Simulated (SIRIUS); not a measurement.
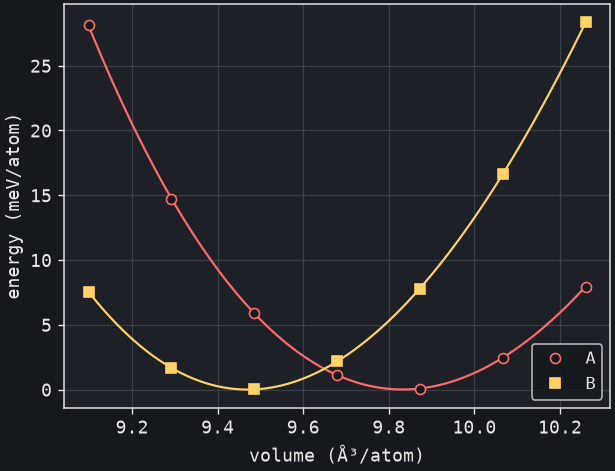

The figure compares two calculations of the energy against volume, each curve from its own zero. The first is for MgB₂, space group P6/mmm (No. 191).

The cell holds 3 atoms.

Computed with SIRIUS 7.12.0: all-electron LAPW DFT, no spin polarisation; energies at scaled volumes of the given cell, shape and fractions fixed, counted from the fit's minimum, third-order Birch-Murnaghan fit. Level: RPBE.

- k mesh: 10×10×8
- occupations: Fermi–Dirac
- smearing width: 0.05 eV
- potentials: all electron FP LAPW
- program settings: basis apw+lo standard, gk cutoff 4.01 1/bohr, pw cutoff 21 1/bohr

In the second, the level changes from RPBE to AM05.

### Which of A and B is the second calculation, and what did the change do?

B. The equilibrium volume falls from 9.83 to 9.47 Å³/atom (−3.7 %) and the bulk modulus rises from 146 to 156 GPa (+6.8 %).

For both, limits of the calculation: shape and atomic fractions are frozen while scaling, which makes layered, chain and framework solids too stiff.

V0 and the bulk modulus come from third-order Birch–Murnaghan fits.

Wall times with 3 atoms in the input: RPBE equation of state, 6.7 min on one thread of Arm Neoverse V2; AM05 equation of state, 7.6 min on one thread of Arm Neoverse V1. This isn't a like-for-like benchmark. The hosts were shared with other jobs, which can slow a run.
